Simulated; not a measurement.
# Light absorbed by a sheet of MgH₂O₂

A sheet of MgH₂O₂, a = 3.185 Å in the plane. Its cell was built from a single layer of MnH₂O₂, with all Mn replaced by Mg. The response was computed with PBEsol, from independent transitions between the bands, on a mesh of 14 × 14 × 1 k-points, with Gaussian lines of 0.25 eV full width. The curve is for a free sheet in a vacuum, with light falling on it at a right angle.

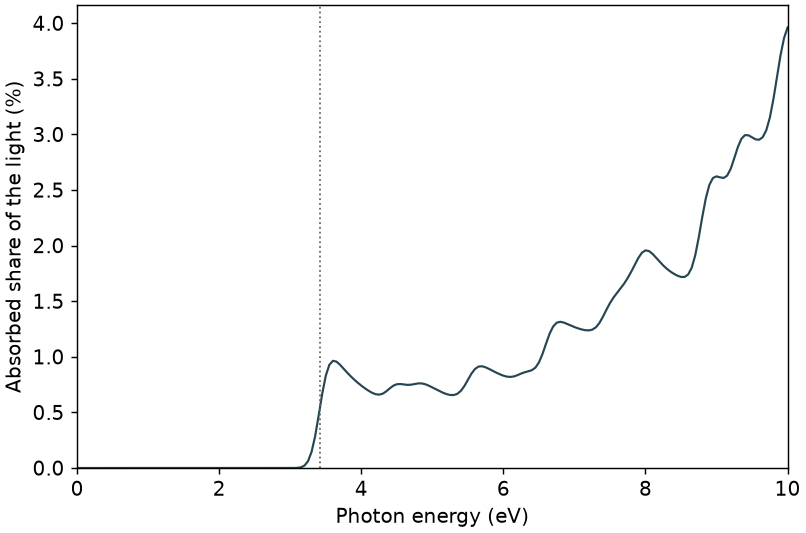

The dotted line marks the smallest vertical gap on the mesh, 3.42 eV. In the range drawn absorption is largest at the end of the plot, with 4.0 %. The first maximum lies at 3.6 eV with 1.0 %. At 4 eV it absorbs 0.7 %.

Weak waves in the curves can still stem from the k-mesh. The attraction between electron and hole, which binds excitons especially strongly in sheets, is left out. Local fields are left out too. PBEsol as a rule gives too small a gap, which the missing attraction, strong in sheets, offsets in part. Whether the sheet is stable in this form isn't tested.

Measured cost: 78 s on 4 threads of Intel Xeon Platinum 8488C (Sapphire Rapids), shared host (SCF and optical response, PBEsol, MgH2O2, 5 atoms, k-mesh 10×10×1, cutoff 420 eV, dense mesh 14×14×1).
